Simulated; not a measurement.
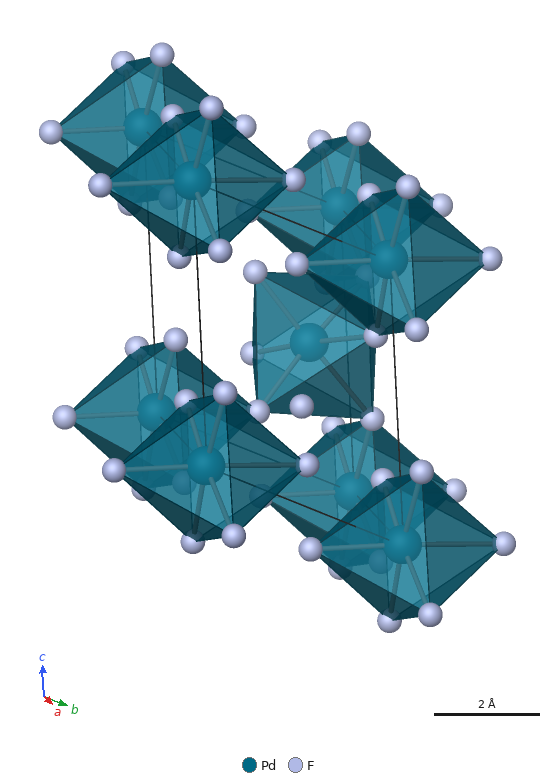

Fig. 1: The structure as given in the input (polyhedral view of the reduced cell, seen slightly off an axis; polyhedra are completed across the faces of the cell). An atom can appear more than once, as a periodic image.

Band-structure calculation of PdF4

System: PdF4 (10 atoms in the cell).
Method: DFT, r2SCAN+rVV10, plane waves, PAW, no spin polarisation.

The structure derives from a Materials Project entry. The geometry comes from this level: r2scan-rvv10.

Input:
```yaml
crystal:
  lattice:
    - [5.3360978257, -0.0968871453, -1.09e-06]
    - [-2.2903610727, 4.8205811535, -3.67389e-05]
    - [-1.5228672829, -2.3618799858, 4.719631068]
  atoms:
    - { symbol: Pd, position: [0.2567186677, 0.7573363906, 0.5022601238] }
    - { symbol: Pd, position: [0.0067139954, 0.007344903, 0.0022584087] }
    - { symbol: F, position: [0.4357523149, 0.2008484645, 0.1737124528] }
    - { symbol: F, position: [0.0287163949, 0.2649155179, 0.8308034513] }
    - { symbol: F, position: [0.0241722628, 0.2872933551, 0.3262766541] }
    - { symbol: F, position: [0.9626524194, 0.7007964511, 0.6782357633] }
    - { symbol: F, position: [0.5366685304, 0.7747982456, 0.8262763627] }
    - { symbol: F, position: [0.9501806151, 0.713287718, 0.1782406376] }
    - { symbol: F, position: [0.5142826994, 0.7793288812, 0.3307942058] }
    - { symbol: F, position: [0.4502220999, 0.1863730732, 0.6737339397] }
kpoints:
  mp_grid: { grid: [6, 6, 6] }
  band_path:
    path:
      - [0.0, 0.0, 0.0]
      - [-0.4999973928, 0.5000026072, -6.7213e-06]
      - [-0.5000011078, 0.4999988922, 0.4999969936]
      - [-3.715e-06, -3.715e-06, 0.500003715]
      - [0.4345444159, 0.4345444159, -0.4345444159]
      - [-0.4345455237, 0.5654544763, 0.4345414096]
      - [-0.25726814, 0.74273186, -0.2427359741]
      - [0.2572670322, 0.2572670322, 0.2427329678]
      - [-5.539e-07, 0.4999994461, -1.5032e-06]
    npoints: 1
hamiltonian:
  xc: r2scan
  dispersion: rvv10
scf:
  occupations: { method: fermi_dirac, width: 0.03 }
  n_extra_bands: 6
output:
  forces: true
  stress: true
  eigenvalues: true
```

Run on 4 threads of Intel Xeon @ 2.50GHz (Skylake/Cascade Lake), 32 GiB of memory available, shared host.

Launched with:
```bash
dft run input.yaml --threads 4 --pin off --max-ram 4608MiB --backend cpu --events-out ev --progress --plain --runs-dir out
```

What the program printed:
```
scf.n_extra_bands = 6 over 46 filled bands (N_el = 92.0): the run solves 52 bands
Engine: dft, x86_64-unknown-linux-gnu
Pseudopotentials: kind: paw
Pseudopotential: Pd, paw, valence charge 18, recommended cutoff 500 eV (meta_gga), Pd.paw
Pseudopotential: F, paw, valence charge 7, recommended cutoff 500 eV (meta_gga), F.paw
Functional definition: r2SCAN+rVV10
  parameter k0 = 0.174
  parameter k1 = 0.065
  parameter a1 = 4.9479
  exchange = r2scan_x(k0 = k0, k1 = k1, a1 = a1)
  correlation = r2scan_c + rvv10(11.95, 0.0093)
Crystal: 10 atoms, lattice volume = 120.356 Å³
Basis set: ecut = 500 eV, 3051 PW (Γ), exchange–correlation on 180×180×180 points (64 copies of the dense FFT grid, shifted against one another)
Bands: 52, of which v1, the nominal top of the filled ones, is band 46 counted from 1 (45 counted from 0)
Symmetry: 1 space group operations
Space group: P1 (ITA 1), of the structure as read, at distance tolerance 4.9e-5 Å
k-points: 112 of 216 (time reversal used)
Non-local potential: Pd, projectors of the file, l = 0: 2, l = 1: 2, l = 2: 2, l = 3: 1
Non-local potential: F, projectors of the file, l = 0: 2, l = 1: 2, l = 2: 1
PAW form: soft (Blöchl's): semilocal exchange-correlation on the pseudo side does not see the compensation charge
rVV10 density: all electrons in the spheres
PAW frozen core: Pd, regenerated for the run's functional (the file was generated under x = pbe(κ = 0.804, μ = 0.2195149727645171), c = pbe(β = 0.06672455060314922))
PAW frozen core: F, regenerated for the run's functional (the file was generated under x = pbe(κ = 0.804, μ = 0.2195149727645171), c = pbe(β = 0.06672455060314922))
PAW one-centre angular grid: Pd, 590 points (default); XC on 160 Gauss nodes
PAW one-centre angular grid: F, 302 points (default); XC on 160 Gauss nodes
Initial density: superposition of atomic densities (neutral atoms: chi_scale 0, normalization atom), corrected by the library's trained network
Initial wavefunctions: pseudopotential atomic-orbital guess
Functional: x = r2scan, c = r2scan + rvv10(b = 11.95, C = 0.0093); τ floored in thin density (d = 2e-4 eV/Å³)
SCF iter   1: F=—  HF=-20433.707928 eV  |F-HF|=—  |Δ(HF+E_count)|=         —  Δρ=1.71e-2  dr2=2.81e-1  dr2_τ=5.92e-1  ethr=1.77e-3  ⟨swp⟩=6.9  Hψ=23558  notcnv=0
preconditioner: auto → Resta (q_TF=auto, 2.609 Å⁻¹)  ε∞=6.5  [insulator: Δε(μ)=1.413 eV  Ē_g=12.604 eV  σ=0.030 eV  W_gap=1.00  n_scr=38 (ndim 8)  ℏωp=29.5 eV  f_vac=0.151  D(μ)=0.00/eV (n_scr^D=0)  ε∞_Penn≈6.5]
SCF iter   2: F=—  HF=-20433.796124 eV  |F-HF|=—  |Δ(HF+E_count)|=   8.82e-2  Δρ=8.47e-3  dr2=2.77e-2  dr2_τ=1.53e-2  ethr=3.06e-4  ⟨swp⟩=3.4  Hψ=12355  notcnv=0  defer=161
SCF iter   3: F=—  HF=-20433.795757 eV  |F-HF|=—  |Δ(HF+E_count)|=   3.68e-4  Δρ=3.99e-3  dr2=6.26e-3  dr2_τ=1.25e-3  ethr=3.01e-5  ⟨swp⟩=2.8  Hψ=9898  notcnv=0  defer=161
SCF iter   4: F=—  HF=-20433.796594 eV  |F-HF|=—  |Δ(HF+E_count)|=   8.37e-4  Δρ=1.21e-3  dr2=7.47e-4  dr2_τ=1.11e-4  ethr=6.81e-6  ⟨swp⟩=2.0  Hψ=9047  notcnv=0  defer=161
SCF iter   5: F=—  HF=-20433.796611 eV  |F-HF|=—  |Δ(HF+E_count)|=   1.70e-5  Δρ=2.79e-4  dr2=6.48e-5  dr2_τ=9.17e-6  ethr=8.12e-7  ⟨swp⟩=2.9  Hψ=10898  notcnv=0  defer=161
SCF iter   6: F=—  HF=-20433.796811 eV  |F-HF|=—  |Δ(HF+E_count)|=   2.00e-4  Δρ=7.71e-5  dr2=8.19e-6  dr2_τ=9.04e-7  ethr=7.05e-8  ⟨swp⟩=3.0  Hψ=11235  notcnv=0  defer=161
SCF iter   7: F=—  HF=-20433.796812 eV  |F-HF|=—  |Δ(HF+E_count)|=   7.27e-7  Δρ=3.70e-5  dr2=1.30e-6  dr2_τ=1.20e-7  ethr=8.90e-9  ⟨swp⟩=2.3  Hψ=9492  notcnv=0  defer=161
SCF iter   8: F=—  HF=-20433.796812 eV  |F-HF|=—  |Δ(HF+E_count)|=   1.28e-7  Δρ=9.97e-6  dr2=1.43e-7  dr2_τ=8.77e-9  ethr=1.41e-9  ⟨swp⟩=2.0  Hψ=10594  notcnv=0  defer=161
SCF iter   9: F=-20433.796812 eV  HF=-20433.796812 eV  |F-HF|=1.01e-8  |Δ(HF+E_count)|=   3.33e-8  Δρ=4.11e-6  dr2=1.94e-8  dr2_τ=1.59e-9  ethr=1.09e-10  ⟨swp⟩=10.0  Hψ=21926  notcnv=0
SCF 1 converged in 9 iterations: F = -20433.796812 eV  dr2 = 1.94e-8
  greatest PAW one-centre occupation: 1.003 electrons in one spin orbital (limit 2), on the Pd atom at site 0 (counted from 0), in its partial waves of l = 0
```

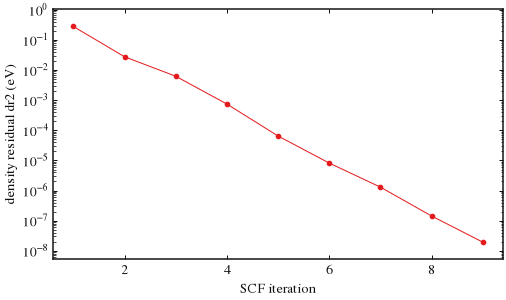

Fig. 2: Convergence of the self-consistent field: density residual dr2 against the SCF iteration. The residual falls at every step.

```
NSCF: frozen V_eff on 9 k-points
SCF converged after 9 iterations
Free energy (F): -20433.796812 eV
Harris-Foulkes:  -20433.796812 eV  (|F-HF|=1.01e-8)
Internal energy: -20433.796812 eV  (E = F + TS)
E sigma→0 (E₀):  -20433.796812 eV
Fermi energy:    4.356278 eV
--- Per-component energies (eV) ---
  E_band       = -1217.096833
  E_kinetic    = 2660.154535
  E_local      = -10653.147722  (includes V_loc(G=0)·N_el)
  E_nonlocal   = 1014.253654
  E_hartree    = 4132.470637
  E_xc         = -938.075355
  E_vxc        = -1374.871586  (∫ρ·V_xc dr)
  E_paw        = -9154.990363  (= ΣΔE_a)
  E_vpaw       = -1228.405525  (= ΣTr[D̂ρ^β])
  E_aug_tail   = 0.005419  (compensation charges beyond the density's cutoff)
  E_vtau       = 99.971743  (kinetic-family band-sum trace: ∫τ·v_τ [+ j·A + Jᵃ·Aᵃ] dr)
  E_ewald      = -7493.312311
  E_core_change = -1.155305  (= ΣΔE_core)
  E_smearing   = -0.000000  (= −TS)
  E_closure    = -0.000000  (closes the sum)
  Σ components = -20433.796812   (vs F -20433.796812, Δ=0.00e0)
--- Forces (eV/Å), atoms counted from 1 ---
  atom   1  Pd     0.00507682     0.00804564    -0.00006161
  atom   2  Pd     0.00513006     0.00787834     0.00004477
  atom   3  F     -0.00114540    -0.00112721     0.00032544
  atom   4  F      0.00009475    -0.00150034    -0.00032754
  atom   5  F      0.00068237    -0.00450595    -0.00177779
  atom   6  F     -0.00425690    -0.00117566     0.00187013
  atom   7  F     -0.00445979    -0.00136966    -0.00180683
  atom   8  F      0.00065727    -0.00453278     0.00188382
  atom   9  F     -0.00142235    -0.00034519    -0.00003226
  atom  10  F     -0.00034737    -0.00135411    -0.00012213
  max |Σ_I F_I| component: 1.31e-5 eV/Å
--- Stress (GPa, compression-positive) ---
        0.023312       0.000444       0.000077
        0.000447       0.023328       0.000838
        0.000077       0.000838      -0.012990
  P = ⅓ Tr σ = 0.0112 GPa (0.112 kbar)
--- Band table (eV; the first three rows and the last of 112) ---
  k-point 0: bands = ["-84.5475", "-84.5466", "-49.3651", "-49.3593", "-49.3516", "-49.3449", "-49.2963", "-49.2939", "-20.4461", "-20.0344", "-19.9109", "-19.9084", "-18.6308", "-18.4315", "-18.4122", "-18.3033", "-3.5747", "-3.1675", "-2.6532", "-2.6314", "-2.3807", "-1.6395", "-1.6200", "-1.5693", "-1.5508", "-0.7019", "-0.4386", "-0.1292", "-0.1013", "0.2697", "0.6091", "0.9776", "1.0207", "1.2363", "1.3712", "1.4493", "1.4761", "1.7778", "2.0166", "2.0843", "2.7123", "3.0039", "3.0518", "3.1558", "3.1644", "3.7102", "5.0407", "6.1907", "6.1972", "6.3035", "11.5440", "17.4018"]
  k-point 1: bands = ["-84.5474", "-84.5466", "-49.3643", "-49.3585", "-49.3525", "-49.3459", "-49.2961", "-49.2940", "-20.4094", "-20.0350", "-19.9376", "-19.9194", "-18.6195", "-18.4368", "-18.4210", "-18.3057", "-3.5466", "-3.1553", "-2.6312", "-2.5724", "-2.2876", "-1.8557", "-1.7033", "-1.2877", "-1.2681", "-0.9539", "-0.3850", "-0.1829", "-0.1576", "0.3121", "0.5363", "0.8637", "0.9544", "1.0058", "1.3333", "1.3409", "1.7006", "1.7528", "2.0709", "2.1681", "2.7369", "2.8802", "3.0451", "3.2070", "3.2335", "3.6756", "5.0146", "5.9722", "6.2534", "6.4169", "11.8654", "16.6471"]
  k-point 2: bands = ["-84.5472", "-84.5468", "-49.3621", "-49.3567", "-49.3543", "-49.3485", "-49.2954", "-49.2942", "-20.3103", "-20.0654", "-19.9830", "-19.9461", "-18.5887", "-18.4894", "-18.3926", "-18.3224", "-3.4578", "-3.1944", "-2.5772", "-2.4756", "-2.0788", "-1.7668", "-1.7386", "-1.1779", "-1.1224", "-0.7950", "-0.5907", "-0.5567", "0.0569", "0.2768", "0.3525", "0.3553", "0.8458", "0.9416", "1.3434", "1.3739", "1.6833", "1.7361", "2.1603", "2.2951", "2.6221", "2.8571", "3.0585", "3.2575", "3.3734", "3.5727", "5.0552", "5.6265", "6.3659", "6.4670", "12.7364", "15.3105"]
  k-point 111: bands = ["-84.5471", "-84.5469", "-49.3636", "-49.3636", "-49.3468", "-49.3468", "-49.2952", "-49.2951", "-20.2115", "-20.2114", "-19.9127", "-19.9127", "-18.5014", "-18.5013", "-18.4329", "-18.4328", "-3.5309", "-3.5309", "-2.5900", "-2.5899", "-1.4450", "-1.4449", "-1.2152", "-1.2152", "-1.1527", "-1.1527", "-0.2029", "-0.2029", "-0.0727", "-0.0726", "0.3367", "0.3368", "0.9106", "0.9107", "1.1184", "1.1184", "1.3720", "1.3721", "2.2667", "2.2669", "3.1383", "3.1384", "3.1440", "3.1441", "3.2975", "3.2975", "5.1795", "5.1796", "6.1875", "6.1876", "15.5872", "15.5873"]
```

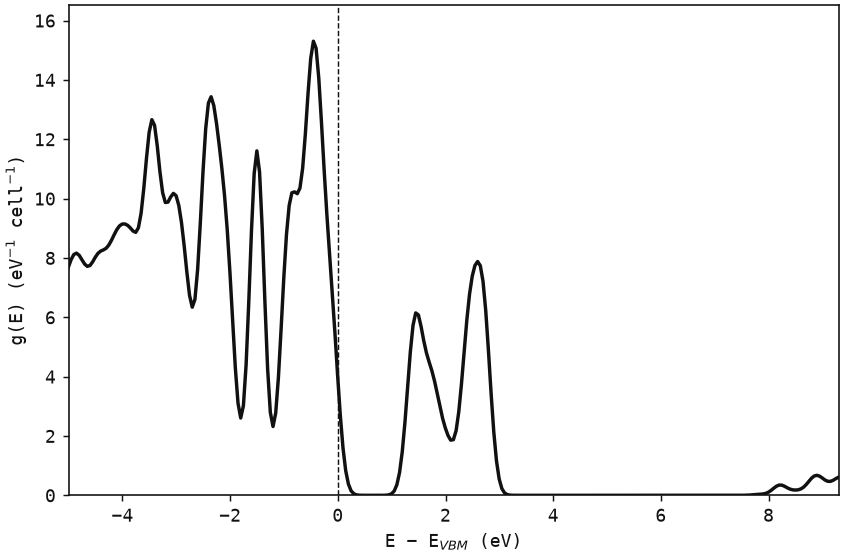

Fig. 3: Density of states (the curve is built from the levels of the k mesh with Gaussians 0.3 eV wide, which also blur the band edges), with energies from the valence-band top. There is a gap of 1.30 eV on the k-point mesh. Small ripples come from the finite k-point mesh.

Key numbers:

- outcome: converged
- space group (tolerance 0.01 Å): Fdd2 (43)
- electrons treated: 92
- free energy: −20433.7968 eV
- Fermi energy: 4.356 eV
- gap on the k-point mesh: 1.30 eV
- pressure: 0.01 GPa
- largest force (length of the vector): 0.010 eV/Å
- wall time: 50 s (CPU time 3.2 min)
- peak memory: 1.2 GiB
